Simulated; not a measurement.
# Structure of Cs₂InAgBr₆

Cs₂InAgBr₆ in the cubic space group Fm3̄m; a = 10.914 Å. Cell and atoms were relaxed with PBEsol.

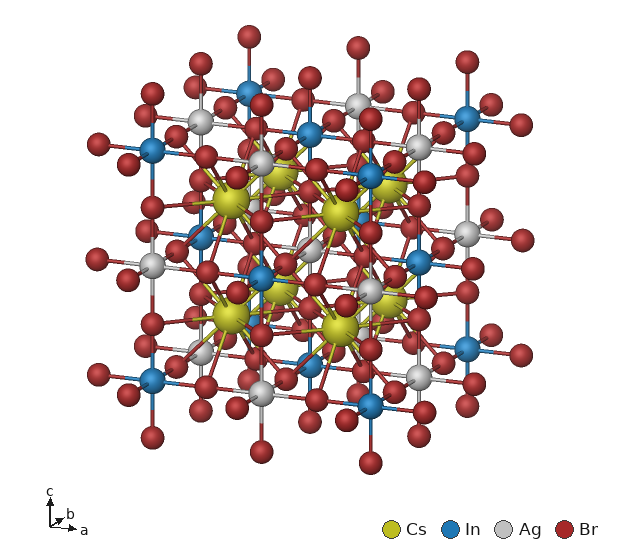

Atoms beyond the cell are drawn where they complete the neighbours of those inside.

**By how many Br atoms is Cs surrounded, and in which shape?** Twelve Br, at the corners of a cuboctahedron, 3.86 Å away.

**How many Br atoms surround each In, and how are they arranged?** Six Br, at the corners of a regular octahedron, 2.69 Å away.

**How many Br atoms surround each Ag, and how are they arranged?** Six Br, at the corners of a regular octahedron, 2.76 Å away.

**And seen from Br: to which atoms is it bound?** To one Ag, four Cs and one In.

Measured cost: 21 s on 8 threads of Arm Neoverse V2, shared host (cell relaxation, PBEsol, Cs2InAgBr6, 10 atoms, k-mesh 6×6×6, cutoff 420 eV).
